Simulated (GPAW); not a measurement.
# Cost against accuracy in the optics of TlCl, part 2 of 2

Settings are changed, step by step, from a base run on TlCl. The cell comes from an older database entry, whose edges can differ from later determinations, mostly by under a per cent.

GPAW 26.7.0; DFT, LDA, plane-wave PAW (GPAW data sets), scalar-relativistic, RPA, optical limit.

So far, electronic dielectric constant ε∞, mean over x, y and z (by symmetry where fewer were run): step 4 (dielectric function, RPA) 5.37.

The database entry behind the starting cell differs from later determinations by our own check (0.1 to 0.3 % short, probably kX units), so it need not match the best structure at ambient conditions.

### Step 8. Local-field cutoff, 130 eV

The size of the dielectric matrix is changed.

This step: DFT, LDA, plane-wave PAW (GPAW data sets), scalar-relativistic, RPA, optical limit (GPAW 26.7.0).

Contents of df.py:

```python
from gpaw.response.df import DielectricFunction

df = DielectricFunction('full.gpw', frequencies={'type': 'nonlinear', 'domega0': 0.03, 'omega2': 8},
                        ecut=130,
                        eta=0.1,
                        nbands=39,
                        txt='df.txt')
for direction in ['x']:
    df.get_dielectric_function(xc='RPA', direction=direction, filename=f'df_{direction}.csv')
```

Command:

```console
> OMP_NUM_THREADS=1 python df.py
```

Numbers of over 12 decimals in the logs are rounded to 6 here.

Output:

```text
Using integrator: PointIntegrator
NonLinearFrequencyDescriptor(from 0.000 to 49.845 eV, 465 points)
Nonperiodic BCs:  [False False False]
Using integrator: PointIntegrator
NonLinearFrequencyDescriptor(from 0.000 to 49.845 eV, 465 points)
Nonperiodic BCs:  [False False False]

Calculating chi0 body with:
    Ground state adapter containing:
    Number of spins: 1
    Number of kpoints: 1000
    Number of irreducible kpoints: 56
    Number of completely occupied states: 10
    Number of partially occupied states: 10

    Linear response parametrization:
    q_c: [0.0, 0.0, 0.0]
[...]
Calculating chi0 optical extensions with:
    Ground state adapter containing:
    Number of spins: 1
    Number of kpoints: 1000
    Number of irreducible kpoints: 56
    Number of completely occupied states: 10
    Number of partially occupied states: 10

    Linear response parametrization:
    Number of frequency points: 465
    Planewave cutoff: 130.0
    Number of bands: 39
    Number of planewaves: 179
    Broadening (eta): 0.1
Integrating chi0 head and wings.

Symmetries of q_c:
    Direct symmetries (Uq -> q): 48
    Indirect symmetries (TUq -> q): 0
In total 48 allowed symmetries.

56 groups of equivalent kpoints. 94.400000% reduction.

Integral kind: spectral function wings
```

It took 17 s on 1 thread of Arm Neoverse V1, shared host; peak memory 0.89 GiB.

This step gave:

| Quantity | Value |
| --- | --- |
| electronic dielectric constant ε∞, mean over x, y and z (by symmetry where fewer were run) | 5.330 |
| main peak of Im epsilon, first axis | 4.918 eV |
| centre of weight of the strongest loss peak in the window | 18.02 eV |

The Im ε has structure finer than the step of the table below, so its rows give means over 1 eV, whole bins alone (the curve runs from 0 to 25.0 eV). Peaks (eV: height): base run 4.9: 12.1; local-field cutoff, 130 eV 4.9: 12.1.

The runs together. Im ε against photon energy; means over each step:

```
photon energy (eV)  base run  local-field cutoff, 130 eV
                 1    0.0586                      0.0573
                 2     0.585                       0.568
                 3      1.91                        1.83
                 4      4.98                        4.81
                 5      9.03                        9.08
                 6      5.06                        5.13
                 7      3.08                        3.12
                 8      2.58                        2.61
                 9      1.35                        1.34
                10      1.77                        1.69
                11      1.40                        1.43
                12     0.995                        1.04
                13      1.24                        1.18
                14      1.21                        1.16
                15      1.08                        1.06
                16      1.03                        1.03
                17     0.959                        1.03
                18     0.455                       0.474
                19     0.485                       0.484
                20     0.433                       0.428
                21     0.485                       0.483
                22     0.374                       0.369
                23     0.364                       0.349
                24     0.491                       0.456
```

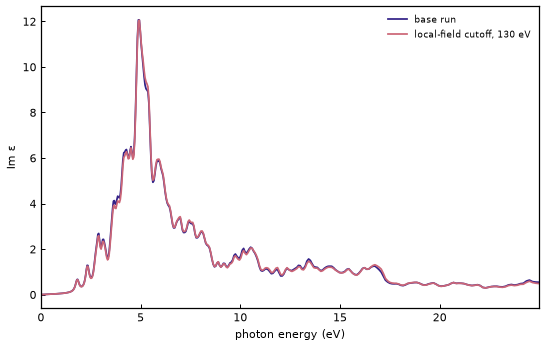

Im ε against photon energy.

ε∞ goes from 5.37 to 5.33, the main peak hardly moves (4.910 to 4.918 eV) and the centre of weight of the strongest loss peak goes from 17.8 to 18.0 eV, at about the same cost with the bands' step included (this step alone took 17 s, against 8.3 s).

### Step 9. Cost and result

Missteps, static runs and runs along another axis are left out of this table.

Times include the step that made the bands; memory is that of the last step alone.

Times are for 1 thread of Arm Neoverse V1, shared host. The series side by side:

```
no.                                                 run  electronic dielectric constant ε∞, mean over x, y and z (by symmetry where fewer were run)  main peak of Im epsilon, first axis (eV)  time  memory (GiB)
  1                            dielectric function, RPA                                                                                       5.367                                     4.910  73 s          0.24
  2                                         ALDA kernel                                                                                       5.593                                     4.896  75 s          0.63
  3  long-range kernel, α = 0.5 with scissors of 1.5 eV                                                                                       5.001                                     6.308  73 s          0.24
  4                          local-field cutoff, 130 eV                                                                                       5.330                                     4.918  82 s          0.89
```

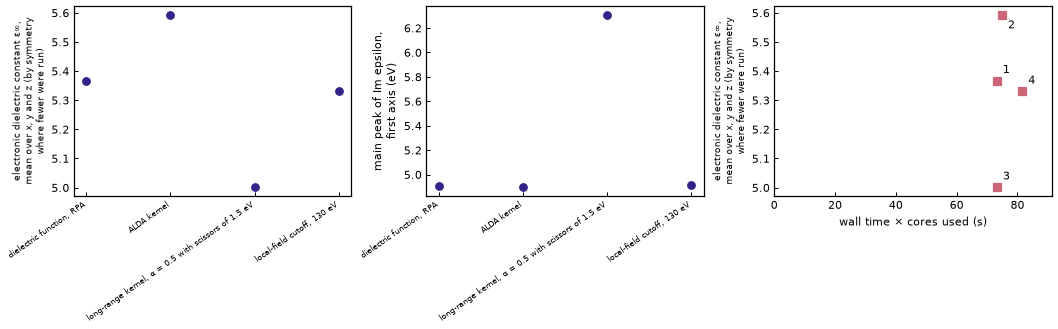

The series as plots; the last panel sets the first result against cost, with the runs numbered as in the table.

### Step 10. Outcome

```yaml
electronic_dielectric_constant_eps_infinity_mean_over_x_y_and_z_by_symmetry_where_fewer_were_run_rpa: 5.37
main_peak_of_im_epsilon_first_axis: 4.91 eV
centre_of_weight_of_the_strongest_loss_peak_in_the_window_first_axis: 17.8 eV
```

What this shows: ε∞, missteps apart, moves most in “long-range kernel, α = 0.5 with scissors of 1.5 eV” (-7 %) and “ALDA kernel” (+4 %). It changes by under 1 % in “local-field cutoff, 130 eV”. On the mesh the gap is 1.82 eV and the least direct gap 1.82 eV. Across the runs of step 9 the electronic dielectric constant ε∞, mean over x, y and z (by symmetry where fewer were run) runs from 5.00 (long-range kernel, α = 0.5 with scissors of 1.5 eV) to 5.59 (ALDA kernel). In the base spectrum excitons and phonon-assisted transitions are missing; LDA gaps are as a rule too small, which pulls the onset down and ε∞ up, while the missing spin-orbit coupling works the other way with such heavy atoms. Long-range and bootstrap kernels model the attraction of electron and hole only roughly. Spin-orbit coupling is left out although heavy atoms are present. The sum runs over mesh points, so small or evenly spaced maxima can still be ripples of the mesh.

[Machine, clock and banner lines and Python warnings are left out of the logs.]

[Logs are printed without paths, hosts, clocks, repeated set-up lines and the standing remarks that a program may print on its own settings, such as how far it seeks lower states.]

[Hosts, paths, dates, database ids (printed as entryN), source tags and the programs' standing remarks are cut or masked in the printed files.]
